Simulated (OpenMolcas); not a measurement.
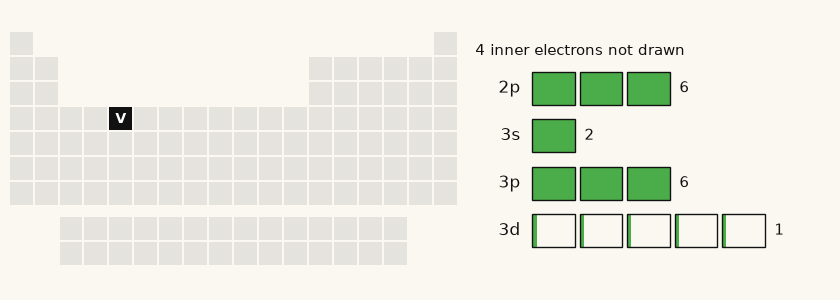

Fig. 1: Left, the place of vanadium in the periodic table; right, the outer shells of the leading configuration of the lowest level: a box for each of the 2l + 1 orbitals, shaded by the share of the shell that is filled, with the electron count at the right.

## V⁴⁺: multiconfigurational calculation

- system: V⁴⁺, among 4 point charges of −1.62 e at 2.11 Å, tetrahedron (Td), whose field is part of the energies.
- method: state-averaged SS-CASPT2, IPEA shift 0.25, imaginary shift 0.1 hartree, closed shells 3s 3p correlated, active space 1 electron in the shell 3d, basis ANO-RCC-VDZP, DKH2 scalar Hamiltonian, spin-orbit coupling by RASSI with atomic mean-field integrals (OpenMolcas)

The input:
```
&GATEWAY
Coord
1

V 0.0 0.0 0.0
Basis=ANO-RCC-VDZP
Group=NoSym
NoMove
AngMom=0.0 0.0 0.0
AMFI
XField
4 Angstrom 0
1.218209 1.218209 1.218209 -1.620000
1.218209 -1.218209 -1.218209 -1.620000
-1.218209 1.218209 -1.218209 -1.620000
-1.218209 -1.218209 1.218209 -1.620000
&SEWARD
&RASSCF
FileOrb=start.orb
Symmetry=1
Spin=2
nActEl=1 0 0
Inactive=9
Ras2=5
CIRoot=5 5 1
SDav=5
CIMx=300
Iter=120 100
PrWF=0.3
OrbListing=Nothing
MaxOrb=0
>>> COPY $Project.JobIph JOB001
&RASSI
NrOfJobIphs=1 5
1 2 3 4 5
IphNames
JOB001
EJob
SpinOrbit
DIPRint=1.0
SOCoupling=1000.0
Subsets=2
Property=9
'ANGMOM' 1 'ANGMOM' 2 'ANGMOM' 3 'MLTPL  1' 1 'MLTPL  1' 2 'MLTPL  1' 3
'AMFI' 1 'AMFI' 2 'AMFI' 3
SOProperty=3
'ANGMOM' 1 'ANGMOM' 2 'ANGMOM' 3
>>> COPY JOB001 $Project.JobIph
&CASPT2
Multistate=5 1 2 3 4 5
NoMult
Frozen=5
IPEA=0.25
Imaginary=0.1
MaxIter=60
WThr=0.0 0.3 0.05
PrWF=0.5
NoMix
```

The file start.orb holds starting orbitals from an earlier step. A driver script formed the levels outside the program, from RASSI's spin-orbit matrix and the CASPT2 energies (for multi-state variants, the effective Hamiltonian), averaged over the components of each term or state. The log and the time are those of the CASPT2 step.

The program's output (extracts):
```
--- CASPT2 ---
Orbital specifications:
      -----------------------

      Symmetry species                           1
                                                 a
      Frozen orbitals                            5
      Inactive orbitals                          4
      Active orbitals                            5
      Secondary orbitals                        20
      Deleted orbitals                           0
      Number of basis functions                 34
Type of calculation                        SS-CASPT2
      Fock operator                              state-specific
      IPEA shift                                 0.25
      Real shift                                 0.00
      Imaginary shift                            0.10
      The input orbitals will be transformed to quasi-canonical
Reference energy:        -951.1902935315
      E2 (Non-variational):      -0.1931244502
      Shift correction:          -0.0000665508
      E2 (Variational):          -0.1931910010
      Total energy:            -951.3834845325
      Residual norm:              0.0000002546
      Reference weight:           0.96635
      Contributions to the CASPT2 correlation energy
      Active & Virtual Only:         -0.0000000001
      One Inactive Excited:          -0.0365374194
      Two Inactive Excited:          -0.1565870308
Reference energy:        -951.1902935315
      E2 (Non-variational):      -0.1931612801
      Shift correction:          -0.0000666253
      E2 (Variational):          -0.1932279054
      Total energy:            -951.3835214368
      Residual norm:              0.0000002561
      Reference weight:           0.96634
      Contributions to the CASPT2 correlation energy
      Active & Virtual Only:         -0.0000000001
      One Inactive Excited:          -0.0365754417
      Two Inactive Excited:          -0.1565858383
::    CASPT2 Root  1     Total energy:   -951.38348453
::    CASPT2 Root  2     Total energy:   -951.38352144
::    CASPT2 Root  3     Total energy:   -951.37889978
::    CASPT2 Root  4     Total energy:   -951.37845308
::    CASPT2 Root  5     Total energy:   -951.37889975
```

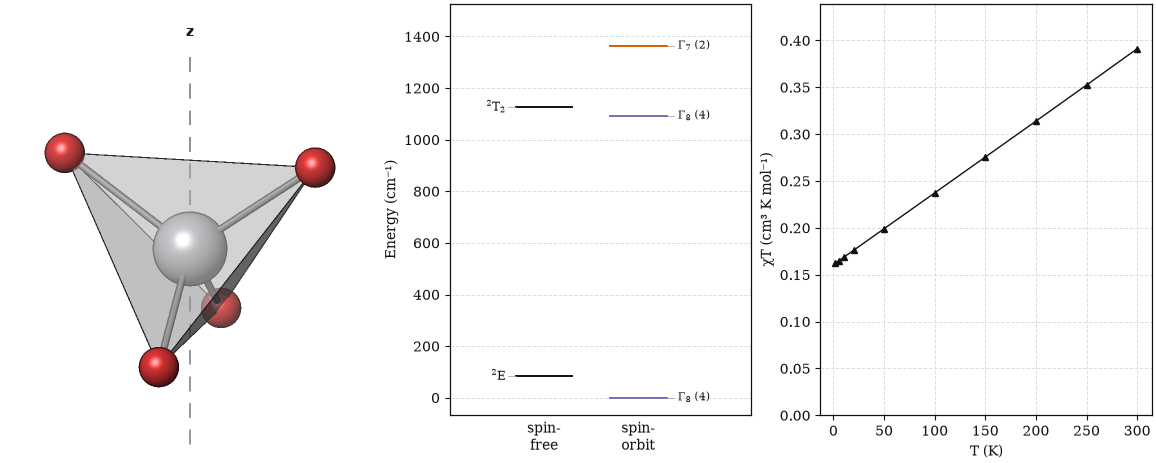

Fig. 2: V⁴⁺ (3d) among 4 point charges of −1.62 e at 2.11 Å, arranged as: tetrahedron (Td), with its levels and susceptibility. Labels give the representation in O, Td, D4 or D3 as the site allows (double group for half-integer spin) where it could be assigned and, in brackets, the degeneracy; spin-free states, where drawn, share the zero of the spin-orbit levels. Powder susceptibility by Van Vleck's formula. The ground level is Γ₈, 4-fold degenerate, 100 % from states of spin multiplicity 2. The next level lies at 1,090 cm⁻¹ (Γ₈). The lowest spin-free state is ²E, from the free-ion D term; of the same spin there follows at 1,040 cm⁻¹ (²T₂) above it. A ligand-field fit to the spin-free states gives |10Dq| = 1,040 cm⁻¹. χT is 0.162 cm³ K mol⁻¹ at 2 K and 0.391 at 300 K, an effective moment of 1.77 μB.

Key numbers:

```
                                 quantity                      value
                                  outcome                  converged
      energy of the lowest spin-free term         −951.38350 hartree
    energy of the lowest spin-orbit level         −951.38388 hartree
                CASPT2 correlation energy            −0.1932 hartree
largest spread among components of a term                  98.0 cm⁻¹
                  lowest reference weight                      0.966
                                 hardware  1 CPU thread, shared host
                                wall time                     0.72 s
```

Remarks:

The components of ²T2, which symmetry makes degenerate, are split by 98 cm⁻¹ in CASPT2. This is an artefact; the levels of such states rest on averages and are uncertain by about as much. Limits: point charges lack covalency, field too small at true ligand charges.
